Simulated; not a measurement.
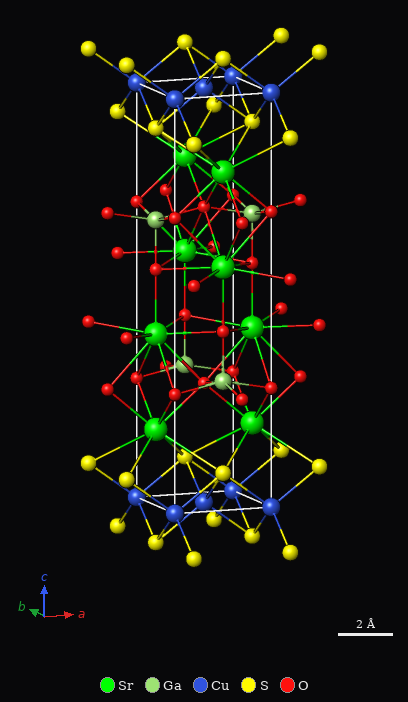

Figure 1. The structure as given in the input (ball-and-stick view of the cell of the calculation, seen slightly off an axis; bonded neighbours outside the cell are drawn too).

## Field-gradient calculation of Sr2GaCuSO3 (part 1 of 2)

The run: field-gradient calculation of Sr2GaCuSO3 (P4/nmm, 16 atoms in the cell). Method and program: DFT, r2SCAN, plane-wave PAW, default files, scalar-relativistic, frozen cores, no spin polarisation.

The structure derives from a Materials Project entry. It belongs to a series of runs on one base structure; here: functional r2SCAN. Figures and captions count atoms from 1; the log counts them from 0 in places.

## The input
```yaml
crystal:
  lattice:
    - [3.903183, 0.0, 0.0]
    - [0.0, 3.903183, 0.0]
    - [0.0, 0.0, 15.83844]
  atoms:
    - { symbol: Sr, position: [0.5, 0.0, 0.816746] }
    - { symbol: Sr, position: [0.0, 0.5, 0.183254] }
    - { symbol: Sr, position: [0.0, 0.5, 0.413193] }
    - { symbol: Sr, position: [0.5, 0.0, 0.586807] }
    - { symbol: Ga, position: [0.0, 0.5, 0.688753] }
    - { symbol: Ga, position: [0.5, 0.0, 0.311247] }
    - { symbol: Cu, position: [0.5, 0.5, 0.0] }
    - { symbol: Cu, position: [0.0, 0.0, 0.0] }
    - { symbol: S, position: [0.0, 0.5, 0.910334] }
    - { symbol: S, position: [0.5, 0.0, 0.089666] }
    - { symbol: O, position: [0.0, 0.5, 0.568876] }
    - { symbol: O, position: [0.5, 0.0, 0.431124] }
    - { symbol: O, position: [0.5, 0.5, 0.712754] }
    - { symbol: O, position: [0.5, 0.5, 0.287246] }
    - { symbol: O, position: [0.0, 0.0, 0.712754] }
    - { symbol: O, position: [0.0, 0.0, 0.287246] }
kpoints:
  mp_grid: { grid: [6, 6, 2] }
scf:
  occupations: { method: fermi_dirac, width: 0.02 }
hamiltonian:
  xc: r2scan
  pseudopotentials: { kind: paw, frozen_core: stored }
output:
  forces: true
  stress: true
  populations: true
  efg:
    quadrupole_moments_barn: { Sr: 0.305, Ga: 0.107, Cu: -0.22, S: -0.0694, O: -0.02558 }
```

Run on 1 thread of AMD EPYC (Zen 4), 64 GiB of memory available, shared host.

Command:
```bash
dft run input.yaml --threads 1 --pin off --max-ram 3072MiB --backend cpu --events-out ev --progress --plain --runs-dir out
```

## Log
```
Sr: output.efg is read without spin–orbit coupling, which moves field gradients at and beside such atoms by some per cent and up to a factor of two; PAW files take it under magnetization.noncollinear and magnetization.spin_orbit
Engine: dft, x86_64-unknown-linux-gnu
Pseudopotentials: kind: paw
Pseudopotential: Sr, paw, valence charge 10, recommended cutoff 500 eV (meta_gga), Sr.paw
Pseudopotential: Ga, paw, valence charge 13, recommended cutoff 500 eV (meta_gga), Ga.paw
Pseudopotential: Cu, paw, valence charge 19, recommended cutoff 500 eV (meta_gga), Cu.paw
Pseudopotential: S, paw, valence charge 6, recommended cutoff 500 eV (meta_gga), S.paw
Pseudopotential: O, paw, valence charge 6, recommended cutoff 500 eV (meta_gga), O.paw
Functional definition: r2SCAN
  parameter k0 = 0.174
  parameter k1 = 0.065
  parameter a1 = 4.9479
  exchange = r2scan_x(k0 = k0, k1 = k1, a1 = a1)
  correlation = r2scan_c
Crystal: 16 atoms, lattice volume = 241.296 Å³
Basis set: ecut = 500 eV, 6081 PW (Γ), exchange–correlation on 120×120×480 points (64 copies of the dense FFT grid, shifted against one another)
Bands: 92, of which v1, the nominal top of the filled ones, is band 76 counted from 1 (75 counted from 0)
Symmetry: 16 space group operations
Space group: P4/nmm (ITA 129), of the structure as read, at distance tolerance 6.2e-5 Å
k-points: 20 of 72
Non-local potential: Sr, projectors of the file, l = 0: 3, l = 1: 2, l = 2: 2
Non-local potential: Ga, projectors of the file, l = 0: 2, l = 1: 2, l = 2: 3, l = 3: 1
Non-local potential: Cu, projectors of the file, l = 0: 3, l = 1: 2, l = 2: 3, l = 3: 1
Non-local potential: S, projectors of the file, l = 0: 2, l = 1: 2, l = 2: 2
Non-local potential: O, projectors of the file, l = 0: 2, l = 1: 2, l = 2: 1
PAW form: soft (Blöchl's): semilocal exchange-correlation on the pseudo side does not see the compensation charge
PAW frozen core: Sr, as the file was generated: the input asks for it (`frozen_core: stored`)
PAW frozen core: Ga, as the file was generated: the input asks for it (`frozen_core: stored`)
PAW frozen core: Cu, as the file was generated: the input asks for it (`frozen_core: stored`)
PAW frozen core: S, as the file was generated: the input asks for it (`frozen_core: stored`)
PAW frozen core: O, as the file was generated: the input asks for it (`frozen_core: stored`)
PAW one-centre angular grid: Sr, 302 points (default); XC on 160 Gauss nodes
PAW one-centre angular grid: Ga, 590 points (default); XC on 160 Gauss nodes
PAW one-centre angular grid: Cu, 590 points (default); XC on 160 Gauss nodes
PAW one-centre angular grid: S, 302 points (default); XC on 160 Gauss nodes
PAW one-centre angular grid: O, 302 points (default); XC on 160 Gauss nodes
Initial density: superposition of atomic densities (neutral atoms: chi_scale 0, normalization atom), corrected by the library's trained network
Initial wavefunctions: pseudopotential atomic-orbital guess
Functional: x = r2scan, c = r2scan; τ floored in thin density (d = 2e-4 eV/Å³)
SCF iter   1: F=—  HF=-40306.007501 eV  |F-HF|=—  |Δ(HF+E_count)|=         —  Δρ=2.04e-2  dr2=6.94e-1  dr2_τ=3.71e-1  ethr=1.77e-3  ⟨swp⟩=8.2  Hψ=8315  notcnv=0  defer=58
preconditioner: auto → Resta (q_TF=auto, 2.526 Å⁻¹)  ε∞=4.4  [insulator: Δε(μ)=1.285 eV  Ē_g=14.732 eV  σ=0.020 eV  W_gap=1.00  n_scr=68 (ndim 8)  ℏωp=27.0 eV  f_vac=0.010  D(μ)=0.00/eV (n_scr^D=0)  ε∞_Penn≈4.4]
SCF iter   2: F=—  HF=-40306.397415 eV  |F-HF|=—  |Δ(HF+E_count)|=   3.90e-1  Δρ=1.36e-2  dr2=2.70e-1  dr2_τ=7.04e-3  ethr=4.57e-4  ⟨swp⟩=3.2  Hψ=3906  notcnv=0  defer=181
SCF iter   3: F=—  HF=-40306.322711 eV  |F-HF|=—  |Δ(HF+E_count)|=   7.47e-2  Δρ=6.02e-3  dr2=5.99e-2  dr2_τ=1.38e-3  ethr=1.77e-4  ⟨swp⟩=2.8  Hψ=3813  notcnv=0  defer=182
SCF iter   4: F=—  HF=-40306.314993 eV  |F-HF|=—  |Δ(HF+E_count)|=   7.72e-3  Δρ=1.51e-3  dr2=3.40e-3  dr2_τ=2.77e-4  ethr=3.94e-5  ⟨swp⟩=2.8  Hψ=2179  notcnv=0  defer=182
SCF iter   5: F=—  HF=-40306.314770 eV  |F-HF|=—  |Δ(HF+E_count)|=   2.23e-4  Δρ=6.20e-4  dr2=6.85e-4  dr2_τ=3.40e-5  ethr=2.23e-6  ⟨swp⟩=2.0  Hψ=2611  notcnv=0  defer=182
SCF iter   6: F=—  HF=-40306.314929 eV  |F-HF|=—  |Δ(HF+E_count)|=   1.59e-4  Δρ=3.21e-4  dr2=1.67e-4  dr2_τ=1.19e-5  ethr=4.50e-7  ⟨swp⟩=2.0  Hψ=2366  notcnv=0  defer=182
SCF iter   7: F=—  HF=-40306.314918 eV  |F-HF|=—  |Δ(HF+E_count)|=   1.13e-5  Δρ=6.60e-5  dr2=7.87e-6  dr2_τ=2.91e-7  ethr=1.10e-7  ⟨swp⟩=2.0  Hψ=2320  notcnv=0  defer=182
SCF iter   8: F=—  HF=-40306.314842 eV  |F-HF|=—  |Δ(HF+E_count)|=   7.54e-5  Δρ=3.17e-5  dr2=1.89e-6  dr2_τ=1.95e-7  ethr=5.18e-9  ⟨swp⟩=2.0  Hψ=3027  notcnv=0  defer=182
SCF iter   9: F=—  HF=-40306.314842 eV  |F-HF|=—  |Δ(HF+E_count)|=   1.29e-7  Δρ=1.27e-5  dr2=3.93e-7  dr2_τ=3.57e-8  ethr=1.25e-9  ⟨swp⟩=2.0  Hψ=2893  notcnv=0  defer=182
SCF iter  10: F=-40306.314842 eV  HF=-40306.314842 eV  |F-HF|=4.74e-9  |Δ(HF+E_count)|=   2.63e-8  Δρ=4.30e-6  dr2=3.37e-8  dr2_τ=3.67e-9  ethr=6.58e-11  ⟨swp⟩=14.5  Hψ=10196  notcnv=0
SCF 1 converged in 10 iterations: F = -40306.314842 eV  dr2 = 3.37e-8
  greatest PAW one-centre occupation: 1.000 electrons in one spin orbital (limit 2), on the Cu atom at site 7 (counted from 0), in its partial waves of l = 0
```

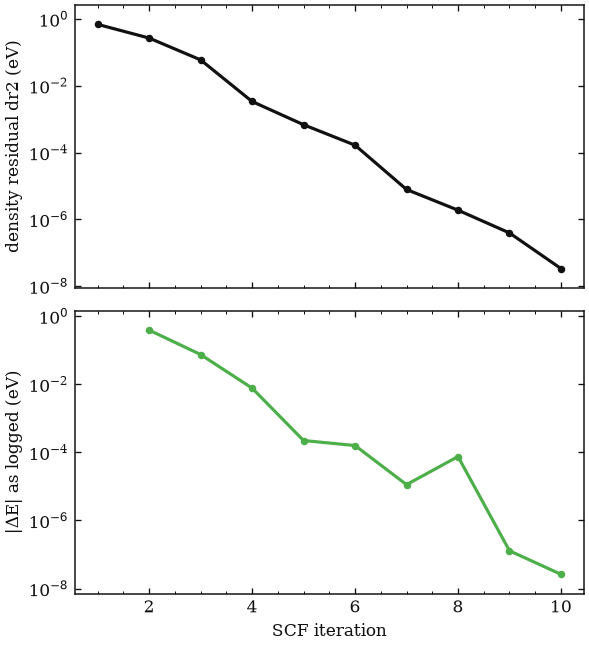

Figure 2. Convergence of the self-consistent field: density residual dr2 and size of the energy change against the SCF iteration. The residual falls at every step.

```
SCF converged after 10 iterations
Free energy (F): -40306.314842 eV
Harris-Foulkes:  -40306.314842 eV  (|F-HF|=4.74e-9)
Internal energy: -40306.314842 eV  (E = F + TS)
E sigma→0 (E₀):  -40306.314842 eV
Fermi energy:    10.647758 eV
--- Per-component energies (eV) ---
  E_band       = -1279.890393
  E_kinetic    = 3093.468267
  E_local      = -21895.701615  (includes V_loc(G=0)·N_el)
  E_nonlocal   = 2827.723644
  E_hartree    = 9394.020252
  E_xc         = -1573.332649
  E_vxc        = -1904.838466  (∫ρ·V_xc dr)
  E_paw        = -20443.785124  (= ΣΔE_a)
  E_vpaw       = -2299.050132  (= ΣTr[D̂ρ^β])
  E_aug_tail   = 0.006474  (compensation charges beyond the density's cutoff)
  E_vtau       = 110.443292  (kinetic-family band-sum trace: ∫τ·v_τ [+ j·A + Jᵃ·Aᵃ] dr)
  E_ewald      = -11708.714091
  E_smearing   = -0.000000  (= −TS)
  E_closure    = 0.000000  (closes the sum)
  Σ components = -40306.314842   (vs F -40306.314842, Δ=0.00e0)
--- Forces (eV/Å), atoms counted from 1 ---
  atom   1  Sr     0.00000000     0.00000000    -0.16602628
  atom   2  Sr    -0.00000000     0.00000000     0.16602628
  atom   3  Sr    -0.00000000     0.00000000    -0.06938316
  atom   4  Sr     0.00000000     0.00000000     0.06938316
  atom   5  Ga    -0.00000000     0.00000000    -0.11606376
  atom   6  Ga     0.00000000     0.00000000     0.11606376
  atom   7  Cu     0.00000000     0.00000000    -0.00000000
  atom   8  Cu    -0.00000000     0.00000000     0.00000000
  atom   9  S      0.00000000     0.00000000     0.11125855
  atom  10  S     -0.00000000     0.00000000    -0.11125855
  atom  11  O     -0.00000000     0.00000000     0.35729208
  atom  12  O      0.00000000     0.00000000    -0.35729208
  atom  13  O     -0.00000000     0.00000000    -0.12784191
  atom  14  O      0.00000000     0.00000000     0.12784191
  atom  15  O     -0.00000000     0.00000000    -0.12784191
  atom  16  O      0.00000000     0.00000000     0.12784191
  max |Σ_I F_I| component: 3.79e-28 eV/Å
--- Stress (GPa, compression-positive) ---
       -3.641045       0.000000      -0.000000
        0.000000      -3.641045       0.000000
       -0.000000       0.000000      -3.096116
  P = ⅓ Tr σ = -3.4594 GPa (-34.594 kbar)
```

The run behind this (16 atoms in its input) took 44 s of wall time on one thread of AMD EPYC 9R14 (Zen 4). The machine was shared, and the program was a development build.
